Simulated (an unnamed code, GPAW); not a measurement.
# Energy-loss spectra of In2SeS (model structure) at finite momentum

What would EELS show for In2SeS (model structure) at finite q? The structure is a model built here, which may or may not match a known phase. The cell is first relaxed with the unnamed code.

Calculated with GPAW 26.7.0; DFT, PBE, plane-wave PAW (GPAW data sets), scalar-relativistic, RPA, finite momentum transfer.

### 1. Set-up

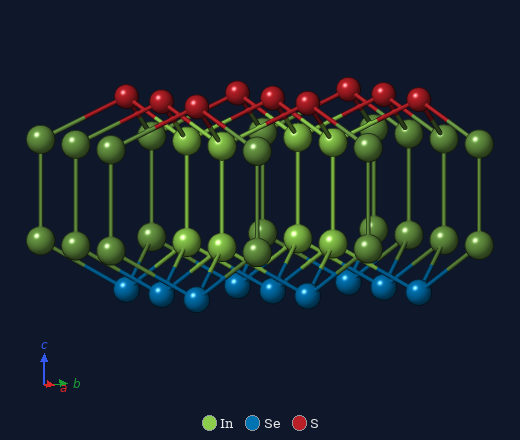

The cell as given, from the side, with the c axis up (indium green, selenium blue, sulfur red). 2×2×1 cells are drawn. Some periodic images of atoms are drawn too.

The cell holds 4 atoms: 2 In, 1 Se and 1 S. Cell: a = 4.013 Å, b = 4.013 Å, c = 33.950 Å, α = 90.0°, β = 90.0°, γ = 120.0°. All Ga replaced by In in a single layer of Ga2SeS. Vacuum lies along c. The height across the vacuum is the one that the program set for its solve, not the one typed.

### 2. Relaxation

Spectra hang on bond lengths, so the cell is first brought to its minimum.

This step: DFT, PBE, plane-wave PAW, default files, scalar-relativistic, relaxation (unnamed code).

input.yaml reads:

```yaml
crystal:
  lattice:
    - [4.0132906525, -2.9e-09, 0.0]
    - [-2.0066453237, 3.4756116593, 0.0]
    - [0.0, 0.0, 20.71316188]
  atoms:
    - { symbol: In, position: [0.6666666667, 0.3333333333, 0.56885741] }
    - { symbol: In, position: [0.6666666667, 0.3333333333, 0.44030186] }
    - { symbol: Se, position: [0.0, 0.0, 0.37749481] }
    - { symbol: S, position: [0.0, 0.0, 0.62250519] }
  periodic: [true, true, false]
kpoints:
  mp_grid: { grid: [7, 7, 1] }
scf:
  occupations: { method: fermi_dirac, width: 0.05 }
hamiltonian:
  xc: pbe
output:
  forces: true
  stress: true
  write_density: true
  write_potential: true
  elf: true
  volumetric_format: npy
relax:
  f_tol: 0.02
  max_steps: 50
  cell: {}
```

Started as:

```sh
dft run input.yaml --threads 1 --pin off --max-ram 4096MiB --backend cpu --events-out ev --progress --plain --runs-dir out
```

Numbers of over 12 decimals in the logs are rounded to 6 here.

The program printed:

```text
[...]
cell:  # Å, volume = 471.0917 Å³
    - [4.002841, -2.914634077202397e-9, 0]
    - [-2.001420, 3.466562, 0]
    - [0, 0, 33.949879]
  atoms:
    - { symbol: In, position: [0.666667, 0.333333, 0.349476] }
    - { symbol: In, position: [0.666667, 0.333333, 0.266224] }
    - { symbol: Se, position: [-3.235388604691421e-17, 1.850371707537387e-17, 0.227376] }
    - { symbol: S, position: [-2.3160277836337826e-17, 1.8503717083103724e-17, 0.382732] }
[key lines of the parts left out:]
SCF converged after 8 iterations
Free energy (F): -17568.916973 eV
Fermi energy:    -5.327296 eV
P = ½ c Tr σ = 0.0062 N/m
```

Elapsed: 68 s, on 1 thread of Arm Neoverse V2, shared host; peak memory 0.57 GiB.

With the open boundary the program solves in a cell lengthened to 33.9 Å along the normal; volumes below are of that cell.

The steps of the relaxation:

| step | energy less that of the first step (eV) | largest force component (eV/Å) | volume (Å³) |
| --- | --- | --- | --- |
| 1 | 0.0000 | 0.9101 | 473.55 |
| 2 | -0.0150 | 0.5832 | 471.93 |
| 3 | -0.0721 | 0.2028 | 471.94 |
| 4 | -0.0766 | 0.1085 | 471.24 |
| 5 | -0.0770 | 0.0721 | 471.20 |
| 6 | -0.0774 | 0.0050 | 471.09 |
| 7* | -0.0773 | 0.0049 | 471.09 |

Relaxation steps marked * repeat the geometry before them on a plane-wave basis chosen anew for their cell, so energy and pressure can jump there.

Forces are held to the 6 operations that the run works with; a distortion that breaks them can't arise in this run.

| cell as run | before | after | change |
| --- | --- | --- | --- |
| a (Å) | 4.013 | 4.003 | -0.3 % |
| b (Å) | 4.013 | 4.003 | -0.3 % |

The atoms that moved most (Å, along periodic axes as changes of fractional coordinates times the final cell, across vacuum about the mean position):

| atom | dx | dy | dz | length |
| --- | --- | --- | --- | --- |
| Se3 | 0.000 | 0.000 | -0.100 | 0.100 |
| S4 | 0.000 | 0.000 | 0.100 | 0.100 |
| In1 | 0.000 | 0.000 | 0.082 | 0.082 |
| In2 | 0.000 | 0.000 | -0.082 | 0.082 |

The relaxed structure:

```xyz
4
Lattice="4.0028 0.0000 0.0000 -2.0014 3.4666 0.0000 0.0000 0.0000 33.9499" Properties=species:S:1:pos:R:3
In    2.0014    1.1555   11.8647
In    2.0014    1.1555    9.0383
Se    0.0000    0.0000    7.7194
S     0.0000    0.0000   12.9937
```

The relaxation ends with a largest force component of 0.0049 eV/Å.

### 3. Ground state

The self-consistent density comes first; it also tells whether there is a gap, which decides the occupations and the need for a Drude term.

This step: DFT, PBE, plane-wave PAW (GPAW data sets), scalar-relativistic, ground state (GPAW 26.7.0).

The cell differs from the one that the last finished run ended in (c 33.950 → 20.713 Å).

gs.py reads:

```python
from ase import Atoms
from ase.dft.bandgap import bandgap
from gpaw import GPAW, PW, FermiDirac

atoms = Atoms(['In', 'In', 'Se', 'S'],
              cell=[[4.002840550884, -0.000000002922, 0.000000000000],
                    [-2.001420272911, 3.466561605825, 0.000000000000],
                    [0.000000000000, 0.000000000000, 20.713161880000]],
              scaled_positions=[[0.666666666667, 0.333333333333, 0.572809712300],
                                [0.666666666667, 0.333333333333, 0.436355866900],
                                [1.000000000000, 0.000000000000, 0.372681418000],
                                [1.000000000000, 0.000000000000, 0.627318582000]],
              pbc=[True, True, False])
atoms.calc = GPAW(mode=PW(400), xc='PBE', kpts={'size': (7, 7, 1), 'gamma': True},
                  occupations=FermiDirac(0.05), maxiter=150, txt='gs.txt')
print('energy (eV)', atoms.get_potential_energy())
print('Fermi level (eV)', atoms.calc.get_fermi_level())
print('valence electrons', atoms.calc.get_number_of_electrons())
print('gap (eV)', bandgap(atoms.calc, output=None)[0])
print('direct gap (eV)', bandgap(atoms.calc, direct=True, output=None)[0])
atoms.calc.write('gs.gpw')
```

Started as:

```sh
OMP_NUM_THREADS=1 python gs.py
```

The program printed:

```text
__  _  _
 | _ |_)|_||  |
 |__||  | ||/\| - 26.7.0

Versions:
  Python: 3.12.14
  ASE:    3.29.0
  Numpy:  2.5.5
  Scipy:  1.18.1
  Libxc:  7.0.0

Input parameters:
  mode=PW(ecut=400.0),
  kpts=MonkhorstPack(size=(7, 7, 1), gamma=True),
  maxiter=150,
  occupations=Occupations(name='fermi-dirac', width=0.05, fixmagmom=False),
  xc=XC(name='PBE')

Diagonalizing LCAO Hamiltonian
Converting LCAO to pw mode

            S
[...]
|         24 |         3.587 |     0.000 |
|         25 |         4.115 |     0.000 |

Gap: 1.498 eV
Transition (v -> c):
  (s=0, k=1, n=18, [0.14, 0.00, 0.00]) -> (s=0, k=0, n=19, [0.00, 0.00, 0.00])
Direct/indirect transitions are different
Direct gap: 1.579 eV
Transition at: (s=0, k=0, n=18, [0.00, 0.00, 0.00])
vacuum-level: 3.900  # V

--- standard output ---
energy (eV) -14.955609
Fermi level (eV) -1.430261
valence electrons 38.0
gap (eV) 1.497538
direct gap (eV) 1.578923
[key lines of the parts left out:]
Converged in 11 steps
Free energy:     -14.955609
dipole moment: (-9.901065, -26.135898, -0.024666)  # |e|*Ang
```

Numbers from this step:

* energy: -14.96 eV
* Fermi energy: -1.430 eV
* gap on the k-mesh: 1.498 eV
* direct gap on the mesh: 1.579 eV
* electrons: 38

There is a gap, 1.50 eV on this mesh (points off the mesh can give less).

### 4. Bands for the response

At the fixed density, many empty bands are solved on the mesh of the response, since the spectrum sums over them.

This step: DFT, PBE, plane-wave PAW (GPAW data sets), scalar-relativistic, bands at fixed density (GPAW 26.7.0).

nscf.py reads:

```python
from ase.dft.bandgap import bandgap
from gpaw import GPAW, FermiDirac

calc = GPAW('gs.gpw').fixed_density(kpts={'size': (18, 18, 1), 'gamma': True}, nbands=73, convergence={'bands': 67},
                                    occupations=FermiDirac(0.001), txt='nscf.txt')
print('gap (eV)', bandgap(calc, output=None)[0])
print('direct gap (eV)', bandgap(calc, direct=True, output=None)[0])
print('top band over the Fermi level (eV)', min(calc.get_eigenvalues(kpt=k)[66] for k in range(len(calc.get_ibz_k_points()))) - calc.get_fermi_level())
calc.write('full.gpw', mode='all')
```

Started as:

```sh
OMP_NUM_THREADS=1 python nscf.py
```

The program printed:

```text
Diagonalizing LCAO Hamiltonian
Converting LCAO to pw mode
convergence criteria:
- Maximum integral of absolute [eigenst]ate change: 4e-08 eV^2 / valence electron
maximum number of iterations: 150

SCF iterations
|iter     |      energy | eigst |  dens |
|iter:   1||             | +3.39 |       |
|iter:   2||             | +2.06 |       |
|iter:   3||             | +1.16 |       |
[...]
|iter:  20||             | -6.89 |       |
|iter:  21||             | -7.25 |       |
|iter:  22||             | -7.51c|       |
SCF steps: 22
  __  _  _
 | _ |_)|_||  |
 |__||  | ||/\| - 26.7.0

Versions:
  Python: 3.12.14
  ASE:    3.29.0
  Numpy:  2.5.5
  Scipy:  1.18.1
  Libxc:  7.0.0

Input parameters:
  mode=PW(ecut=400.0),
  convergence={'bands': 67},
  gpts=array([20, 20, 96]),
  kpts=MonkhorstPack(size=(18, 18, 1), gamma=True),
  maxiter=150,
  nbands=73,
  occupations=Occupations(name='fermi-dirac', width=0.001, fixmagmom=False),
  parallel={},
  xc=XC(name='PBE')

--- standard output ---
gap (eV) 1.495361
direct gap (eV) 1.578923
top band over the Fermi level (eV) 17.964226
```

Read-outs, printed or worked out from the files:

| Quantity | Value |
| --- | --- |
| gap on the k-mesh | 1.495 eV |

### 5. Loss at finite momentum

At finite momentum transfer the loss function −Im 1/ε shows plasmons and single-particle transitions.

This step: DFT, PBE, plane-wave PAW (GPAW data sets), scalar-relativistic, RPA, finite momentum transfer (GPAW 26.7.0).

eels.py reads:

```python
import numpy as np
from gpaw.response.df import DielectricFunction

df = DielectricFunction('full.gpw', frequencies={'type': 'nonlinear', 'domega0': 0.03, 'omega2': 8},
                        ecut=30,
                        eta=0.05,
                        nbands=67,
                        truncation='2D',
                        txt='df.txt')
for i, q_c in enumerate([[0.0000000000, 0.1111111111, 0.0000000000], [0.0000000000, 0.2222222222, 0.0000000000], [0.0000000000, 0.5000000000, 0.0000000000]]):
    df.get_eels_spectrum(xc='RPA', q_c=np.array(q_c), filename=f'eels_{i}.csv')
```

Started as:

```sh
OMP_NUM_THREADS=1 python eels.py
```

The program printed:

```text
Using integrator: PointIntegrator
NonLinearFrequencyDescriptor(from 0.000 to 34.099 eV, 412 points)
Nonperiodic BCs:  [False False  True]
Using integrator: PointIntegrator
NonLinearFrequencyDescriptor(from 0.000 to 34.099 eV, 412 points)
Nonperiodic BCs:  [False False  True]

Calculating chi0 body with:
    Ground state adapter containing:
    Number of spins: 1
    Number of kpoints: 324
    Number of irreducible kpoints: 37
    Number of completely occupied states: 19
    Number of partially occupied states: 19

    Linear response parametrization:
    q_c: [0.0, 0.1111111111, 0.0]
    Number of frequency points: 412
    Planewave cutoff: 30.0
    Number of bands: 67
    Number of planewaves: 103
    Broadening (eta): 0.05

Integrating chi0 body.

Symmetries of q_c:
    Direct symmetries (Uq -> q): 2
    Indirect symmetries (TUq -> q): 0
In total 2 allowed symmetries.

171 groups of equivalent kpoints. 47.222222% reduction.

Integral kind: spectral function
```

Numbers from this step:

```
centre of weight of the strongest loss peak in the window : 10.96 eV
```

The momentum lies along (0.00, 1.00, 0.00); shown as far as the bands summed reach, 18 eV; for a sheet the height is as the program scales it. Table of loss function −Im 1/ε(q,E) by energy loss; read off at these points:

| energy loss (eV) | q = 0.20 Å⁻¹ | q = 0.40 Å⁻¹ | q = 0.91 Å⁻¹ |
| --- | --- | --- | --- |
| 0.0 | 0 | 0 | 0 |
| 1.0 | 0.00101 | 5.6e-4 | 3.3e-4 |
| 2.0 | 0.00620 | 0.00205 | 0.00123 |
| 3.0 | 0.0592 | 0.0319 | 0.0225 |
| 4.0 | 0.104 | 0.0501 | 0.0215 |
| 5.0 | 0.260 | 0.107 | 0.0776 |
| 6.0 | 0.327 | 0.196 | 0.0746 |
| 7.0 | 0.375 | 0.215 | 0.0849 |
| 8.0 | 0.670 | 0.291 | 0.134 |
| 9.0 | 0.891 | 0.369 | 0.155 |
| 10.0 | 0.812 | 0.431 | 0.194 |
| 11.0 | 1.10 | 0.557 | 0.232 |
| 11.6 | 1.31 | 0.655 | 0.232 |
| 12.0 | 1.14 | 0.782 | 0.235 |
| 12.4 | 0.939 | 0.795 | 0.256 |
| 13.0 | 0.673 | 0.782 | 0.272 |
| 14.0 | 0.480 | 0.679 | 0.296 |
| 15.0 | 0.377 | 0.485 | 0.275 |
| 16.0 | 0.341 | 0.395 | 0.305 |
| 17.0 | 0.302 | 0.394 | 0.409 |
| 17.6 | 0.270 | 0.315 | 0.444 |

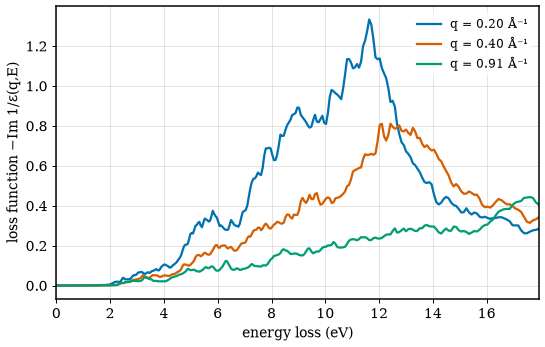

Loss function −Im 1/ε(q,E), plotted against energy loss.

The loss function −Im 1/ε(q,E) (q = 0.20 Å⁻¹) has its highest peak at 11.6 eV.

### 6. Summary of results

```json
{"centre of weight of the strongest loss peak in the window (loss at finite momentum, q = 0.20 per Å)": "11.0 eV"}
```

In words: At q = 0.20 Å⁻¹ the loss function has distinct maxima near 5.8 eV, 7.9 eV, 9.0 eV and 11.6 eV. Heights and fine structure depend on the k-mesh and the broadening typed. The window ends at 18 eV, and stronger loss can lie above it. Excitons are missing, and the PBE gap shifts the onset of loss.

[Machine, clock and banner lines and Python warnings are left out of the logs.]

[Logs are printed without paths, hosts, clocks, repeated set-up lines and the standing remarks that a program may print on its own settings, such as how far it seeks lower states.]

[Hosts, paths, dates, database ids (printed as entryN), source tags and the programs' standing remarks are cut or masked in the printed files.]
